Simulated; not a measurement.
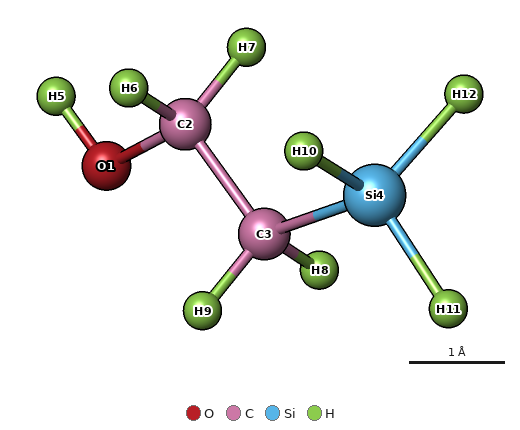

Figure 1. The starting structure (ball-and-stick view, seen at a tilt; atoms are numbered from 1 in the order of the input). Bond lengths as drawn: C–C 1.51 Å, C–H 1.10 Å, C–O 1.42 Å, C–Si 1.88 Å, H–O 0.96 Å and H–Si 1.49 Å.

# Run report: C₂H₈OSi, molecular dynamics (part 1 of 2)

- system: C₂H₈OSi, SMILES OCC[SiH3]
- method: RKS BLYP/def2-SVP

The geometry comes from this level: PBE0-D4/def2-TZVP. Figures and captions count atoms from 1; the log counts them from 0 in places.

What the program printed:
```
Functional definition: BLYP
  name "BLYP"
  cite "Becke, Phys. Rev. A 38, 3098 (1988) doi:10.1103/PhysRevA.38.3098"
  cite "Lee, Yang & Parr, Phys. Rev. B 37, 785 (1988) doi:10.1103/PhysRevB.37.785"
  parameter beta = 0.0042
  parameter a = 0.04918
  parameter b = 0.132
  parameter c = 0.2533
  parameter d = 0.349
  exchange = b88_x(beta = beta)
  correlation = lyp_c(a = a, b = b, c = c, d = d)
1119 factors; their error is unknown
mean field evaluation 1: about -12110.6259 eV, gradient 6.6e1 eV
mean field evaluation 2: about -12090.1367 eV, gradient 1.1e2 eV
mean field evaluation 4: about -12120.8102 eV, gradient 6.6e0 eV
mean field evaluation 8: about -12120.8994 eV, gradient 2.1e-1 eV
mean field evaluation 16: about -12120.8331 eV, gradient 1.6e-4 eV
mean field -12120.83314999 eV, -445.4324024664 hartree, gradient 2.9e-5 eV, S^2 0.000000; 0 other end points of the search recorded, 0 dependent functions left out
the calculation of the forces begins
reference -12120.83348356 eV, -445.4324147247 hartree; 21, 21 occupied and 79, 79 virtual orbitals, 1119 factors
md step     0: t =     0.00 fs  T =  1000.0 K  F+E_penalty+E_count = -12120.83314999 eV  E_kin = 1.292600 eV  conserved = -12119.54055000 eV  (27 SCF iters)
these checks for a lower state are left out or cut short: starts, cluster_reference, orbital_swaps, neighbouring_geometries, increment
1119 factors; their error is unknown
mean field -12120.78108757 eV, -445.4304892077 hartree, gradient 1.3e-5 eV, S^2 0.000000; 0 other end points of the search recorded, 0 dependent functions left out
the calculation of the forces begins
reference -12120.78141970 eV, -445.4305014134 hartree; 21, 21 occupied and 79, 79 virtual orbitals, 1119 factors
md step     1: t =     0.50 fs  T =   960.4 K  F+E_penalty+E_count = -12120.78108757 eV  E_kin = 1.241376 eV  conserved = -12119.53971161 eV  (30 SCF iters)
[... from here on the SCF iterations and repeated set-up lines of each step are left out, up to the last step ...]
md step     2: t =     1.00 fs  T =   886.9 K  F+E_penalty+E_count = -12120.68445135 eV  E_kin = 1.146448 eV  conserved = -12119.53800374 eV  (30 SCF iters)
md step     3: t =     1.50 fs  T =   799.8 K  F+E_penalty+E_count = -12120.56997924 eV  E_kin = 1.033762 eV  conserved = -12119.53621761 eV  (30 SCF iters)
md step     4: t =     2.00 fs  T =   719.8 K  F+E_penalty+E_count = -12120.46547073 eV  E_kin = 0.930364 eV  conserved = -12119.53510719 eV  (30 SCF iters)
md step     5: t =     2.50 fs  T =   660.4 K  F+E_penalty+E_count = -12120.38855069 eV  E_kin = 0.853669 eV  conserved = -12119.53488152 eV  (30 SCF iters)
md step     6: t =     3.00 fs  T =   625.1 K  F+E_penalty+E_count = -12120.34328181 eV  E_kin = 0.808041 eV  conserved = -12119.53524085 eV  (30 SCF iters)
md step     7: t =     3.50 fs  T =   610.0 K  F+E_penalty+E_count = -12120.32429659 eV  E_kin = 0.788507 eV  conserved = -12119.53579003 eV  (30 SCF iters)
md step     8: t =     4.00 fs  T =   608.4 K  F+E_penalty+E_count = -12120.32275206 eV  E_kin = 0.786454 eV  conserved = -12119.53629827 eV  (30 SCF iters)
md step     9: t =     4.50 fs  T =   613.8 K  F+E_penalty+E_count = -12120.33010655 eV  E_kin = 0.793415 eV  conserved = -12119.53669109 eV  (30 SCF iters)
md step    10: t =     5.00 fs  T =   620.9 K  F+E_penalty+E_count = -12120.33949751 eV  E_kin = 0.802533 eV  conserved = -12119.53696445 eV  (30 SCF iters)
md step    11: t =     5.50 fs  T =   625.7 K  F+E_penalty+E_count = -12120.34592033 eV  E_kin = 0.808786 eV  conserved = -12119.53713403 eV  (30 SCF iters)
md step    12: t =     6.00 fs  T =   625.7 K  F+E_penalty+E_count = -12120.34603171 eV  E_kin = 0.808813 eV  conserved = -12119.53721867 eV  (30 SCF iters)
md step    13: t =     6.50 fs  T =   619.4 K  F+E_penalty+E_count = -12120.33791239 eV  E_kin = 0.800686 eV  conserved = -12119.53722683 eV  (30 SCF iters)
md step    14: t =     7.00 fs  T =   606.4 K  F+E_penalty+E_count = -12120.32099331 eV  E_kin = 0.783844 eV  conserved = -12119.53714885 eV  (30 SCF iters)
md step    15: t =     7.50 fs  T =   587.4 K  F+E_penalty+E_count = -12120.29623669 eV  E_kin = 0.759272 eV  conserved = -12119.53696461 eV  (30 SCF iters)
md step    16: t =     8.00 fs  T =   564.6 K  F+E_penalty+E_count = -12120.26643175 eV  E_kin = 0.729763 eV  conserved = -12119.53666916 eV  (30 SCF iters)
md step    17: t =     8.50 fs  T =   541.5 K  F+E_penalty+E_count = -12120.23628087 eV  E_kin = 0.700002 eV  conserved = -12119.53627875 eV  (30 SCF iters)
md step    18: t =     9.00 fs  T =   523.2 K  F+E_penalty+E_count = -12120.21213139 eV  E_kin = 0.676305 eV  conserved = -12119.53582619 eV  (29 SCF iters)
md step    19: t =     9.50 fs  T =   515.2 K  F+E_penalty+E_count = -12120.20137179 eV  E_kin = 0.665991 eV  conserved = -12119.53538070 eV  (30 SCF iters)
md step    20: t =    10.00 fs  T =   523.0 K  F+E_penalty+E_count = -12120.21111398 eV  E_kin = 0.675990 eV  conserved = -12119.53512365 eV  (30 SCF iters)
md step    21: t =    10.50 fs  T =   549.2 K  F+E_penalty+E_count = -12120.24521518 eV  E_kin = 0.709879 eV  conserved = -12119.53533580 eV  (30 SCF iters)
md step    22: t =    11.00 fs  T =   591.1 K  F+E_penalty+E_count = -12120.30013665 eV  E_kin = 0.764000 eV  conserved = -12119.53613680 eV  (30 SCF iters)
md step    23: t =    11.50 fs  T =   639.2 K  F+E_penalty+E_count = -12120.36343610 eV  E_kin = 0.826222 eV  conserved = -12119.53721362 eV  (30 SCF iters)
md step    24: t =    12.00 fs  T =   681.2 K  F+E_penalty+E_count = -12120.41853197 eV  E_kin = 0.880557 eV  conserved = -12119.53797502 eV  (29 SCF iters)
md step    25: t =    12.50 fs  T =   708.2 K  F+E_penalty+E_count = -12120.45342279 eV  E_kin = 0.915386 eV  conserved = -12119.53803629 eV  (30 SCF iters)
md step    26: t =    13.00 fs  T =   718.7 K  F+E_penalty+E_count = -12120.46652403 eV  E_kin = 0.929037 eV  conserved = -12119.53748681 eV  (31 SCF iters)
md step    27: t =    13.50 fs  T =   718.6 K  F+E_penalty+E_count = -12120.46562479 eV  E_kin = 0.928880 eV  conserved = -12119.53674487 eV  (30 SCF iters)
md step    28: t =    14.00 fs  T =   716.1 K  F+E_penalty+E_count = -12120.46182947 eV  E_kin = 0.925592 eV  conserved = -12119.53623698 eV  (30 SCF iters)
md step    29: t =    14.50 fs  T =   717.1 K  F+E_penalty+E_count = -12120.46312734 eV  E_kin = 0.926959 eV  conserved = -12119.53616810 eV  (30 SCF iters)
these checks for a lower state are left out or cut short: starts, cluster_reference, orbital_swaps, neighbouring_geometries, increment
1119 factors; their error is unknown
mean field -12120.47108753 eV, -445.4190969165 hartree, gradient 1.8e-5 eV, S^2 0.000000; 0 other end points of the search recorded, 0 dependent functions left out
the calculation of the forces begins
reference -12120.47143238 eV, -445.4191095892 hartree; 21, 21 occupied and 79, 79 virtual orbitals, 1119 factors
1119 factors; their error is unknown
mean field evaluation 256: about -12120.5392 eV, gradient 2.4e-1 eV
mean field -12120.47108753 eV, -445.4190969165 hartree, gradient 2.0e-5 eV, S^2 0.000000; 1 other end points of the search recorded, 0 dependent functions left out
the calculation of the forces begins
reference -12120.47143238 eV, -445.4191095892 hartree; 21, 21 occupied and 79, 79 virtual orbitals, 1119 factors
md step    30: t =    15.00 fs  T =   723.0 K  F+E_penalty+E_count = -12120.47108753 eV  E_kin = 0.934601 eV  conserved = -12119.53648691 eV  (29 SCF iters)
```

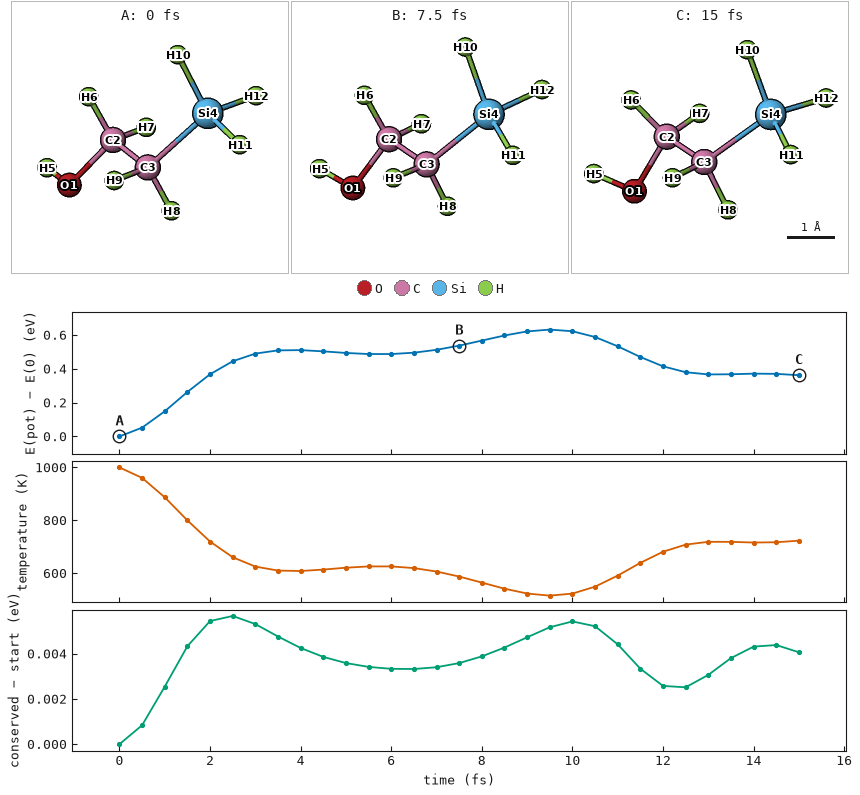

Figure 2. Frames of the molecular dynamics (ball-and-stick, seen at a tilt) above the curves, on which the letters mark them. The trajectory kept here has 31 frames over 15 fs. The temperature starts at 1000 K, ranges from 515 to 1000 K and averages 626 K over the second half. The potential energy ends 0.362 eV above its first value. The conserved quantity stays within 0.0057 eV. After an unweighted best fit of the last frame on the first, the root-mean-square displacement is 0.23 Å.

```
Total energy: -12120.47143238 eV, -445.4191095892 hartree
Atom 0 at    -2.250935     0.595556     0.400266 Å, force    -0.098578     2.365039     0.404988 eV/Å
Atom 1 at    -0.831784     0.866794     0.138636 Å, force    -0.827012    -0.778009     1.635896 eV/Å
Atom 2 at    -0.116591    -0.465191     0.339309 Å, force    -0.579642    -1.772785     0.892491 eV/Å
Atom 3 at     1.619063    -0.728710    -0.362737 Å, force     0.613412     0.718827     0.261519 eV/Å
Atom 4 at    -2.632736     1.482768     0.758980 Å, force     0.611098    -1.814817    -0.813586 eV/Å
Atom 5 at    -0.478448     1.686822     0.820521 Å, force     0.169275    -0.430071    -0.057777 eV/Å
Atom 6 at    -0.597304     1.200654    -0.858247 Å, force    -0.326068     0.535440    -1.369894 eV/Å
Atom 7 at    -0.739739    -1.340324    -0.133021 Å, force     0.574693     1.368458     0.421866 eV/Å
Atom 8 at    -0.085580    -0.804878     1.461123 Å, force     0.010002     0.661651    -1.403237 eV/Å
Atom 9 at     2.588283     0.329316     0.183911 Å, force    -0.214871    -0.442656    -0.010082 eV/Å
Atom 10 at     1.932286    -2.093526     0.119160 Å, force     0.407003    -0.302618    -0.009044 eV/Å
Atom 11 at     1.831560    -0.630270    -1.853036 Å, force    -0.339311    -0.108460     0.046859 eV/Å
Dipole moment:    -0.044546     0.289486     0.096585 e Å
```

Trajectory as extended XYZ (Å, eV, eV/Å), 17 of the 31 frames kept, from step=0 to step=30:
```
12
Properties=species:S:1:pos:R:3:forces:R:3 step=0 time_fs=0.0 energy=-12120.83315 temperature=1000.0
O    -2.1652    0.6854    0.5151   -0.2971  -0.7570   0.3590
C    -0.8357    0.7520    0.0342   -0.3205   0.0260   0.1017
C    -0.1788   -0.5888    0.2622    0.2072   0.0449  -0.0860
Si    1.6045   -0.6758   -0.3160    0.2789  -0.0844  -0.0664
H    -2.5859    1.5364    0.3707   -0.3267   0.6996  -0.1251
H    -0.2740    1.5388    0.5580    0.3907   0.4433   0.2207
H    -0.8238    0.9979   -1.0373    0.1088   0.1658  -0.5989
H    -0.7519   -1.3664   -0.2539   -0.2966  -0.3826  -0.2248
H    -0.2115   -0.8319    1.3295   -0.0439  -0.1329   0.5144
H     2.4414    0.3245    0.4020    0.1561   0.1682   0.1194
H     2.1570   -2.0311   -0.0553    0.1144  -0.2351   0.0392
H     1.7010   -0.3962   -1.7752    0.0287   0.0443  -0.2531
12
Properties=species:S:1:pos:R:3:forces:R:3 step=2 time_fs=1.0 energy=-12120.68445 temperature=886.9
O    -2.1678    0.6804    0.5034    0.1205  -2.0236   0.7442
C    -0.8402    0.7595    0.0416   -0.0030  -0.3235   1.0059
C    -0.1659   -0.5821    0.2692   -0.6297  -0.3819   0.2165
Si    1.6040   -0.6777   -0.3189   -0.1426  -0.9941   0.0616
H    -2.5762    1.5159    0.4024   -0.9382   1.9582  -0.2570
H    -0.2637    1.5314    0.5706    0.2743   0.5556   0.2740
H    -0.8507    1.0120   -0.9975    0.3010   0.3648  -1.6331
H    -0.7746   -1.3497   -0.2729    0.1836  -0.0056   0.2622
H    -0.2026   -0.8283    1.3674   -0.0377   0.0168  -0.4566
H     2.4217    0.3038    0.3372    0.7627   0.8298   0.7176
H     2.1231   -2.0518   -0.0346    0.1220  -0.0691  -0.0057
H     1.7313   -0.3977   -1.7410   -0.0131   0.0726  -0.9296
12
Properties=species:S:1:pos:R:3:forces:R:3 step=4 time_fs=2.0 energy=-12120.46547 temperature=719.8
O    -2.1704    0.6743    0.4922   -0.0341  -2.1500   0.9171
C    -0.8448    0.7667    0.0497    0.4242  -0.4213   1.4864
C    -0.1536   -0.5758    0.2764   -1.3959  -0.6406   0.3485
Si    1.6034   -0.6800   -0.3217   -0.5275  -1.8517   0.1734
H    -2.5752    1.5135    0.4318   -0.9754   2.0649  -0.1812
H    -0.2509    1.5293    0.5858    0.0555   0.5210   0.2250
H    -0.8748    1.0296   -0.9729    0.4781   0.4670  -2.1496
H    -0.7955   -1.3331   -0.2895    0.6012   0.2575   0.6682
H    -0.1941   -0.8245    1.4011   -0.0274   0.1186  -1.1643
H     2.4092    0.2909    0.2793    1.3176   1.4347   1.2289
H     2.0903   -2.0731   -0.0141    0.1316   0.1231  -0.0593
H     1.7615   -0.3985   -1.7157   -0.0478   0.0768  -1.4930
12
Properties=species:S:1:pos:R:3:forces:R:3 step=6 time_fs=3.0 energy=-12120.34328 temperature=625.1
O    -2.1730    0.6669    0.4816   -0.7691  -1.0229   1.0224
C    -0.8489    0.7736    0.0591    0.8693  -0.2107   1.1898
C    -0.1423   -0.5699    0.2838   -1.9867  -0.6716   0.3172
Si    1.6027   -0.6829   -0.3245   -0.6379  -2.3086   0.2494
H    -2.5831    1.5300    0.4594   -0.4081   0.9071  -0.0659
H    -0.2375    1.5320    0.6030   -0.2223   0.3886   0.1066
H    -0.8943    1.0515   -0.9684    0.6571   0.3723  -1.8206
H    -0.8108   -1.3142   -0.2997    0.8759   0.3508   0.9238
H    -0.1859   -0.8197    1.4239   -0.0171   0.1582  -1.5307
H     2.4092    0.2916    0.2329    1.5822   1.7006   1.4787
H     2.0588   -2.0933    0.0060    0.1525   0.3064  -0.1147
H     1.7912   -0.3985   -1.7045   -0.0959   0.0300  -1.7561
12
Properties=species:S:1:pos:R:3:forces:R:3 step=8 time_fs=4.0 energy=-12120.32275 temperature=608.4
O    -2.1761    0.6590    0.4715   -1.5529   0.4006   1.1764
C    -0.8524    0.7803    0.0693    1.2351   0.1905   0.3339
C    -0.1326   -0.5646    0.2915   -2.3508  -0.4880   0.1503
Si    1.6018   -0.6865   -0.3272   -0.3233  -2.1531   0.2513
H    -2.5948    1.5550    0.4864    0.2718  -0.5425  -0.0584
H    -0.2262    1.5385    0.6213   -0.4986   0.2248  -0.0295
H    -0.9075    1.0769   -0.9810    0.8261   0.1185  -0.8916
H    -0.8178   -1.2920   -0.3012    0.9784   0.2791   1.0095
H    -0.1778   -0.8133    1.4322   -0.0103   0.1375  -1.5573
H     2.4241    0.3082    0.2006    1.4146   1.4577   1.4034
H     2.0288   -2.1105    0.0249    0.1883   0.4518  -0.1650
H     1.8200   -0.3983   -1.7099   -0.1784  -0.0769  -1.6231
```

Run time: the run behind this (12 atoms in its input) took 23 s on 4 threads of Arm Neoverse V2. Launch command: `dft run in.yaml --threads 4 --pin off --events-out ev --progress --plain --max-ram 10444MiB`. The host was shared, and the program was a development build.
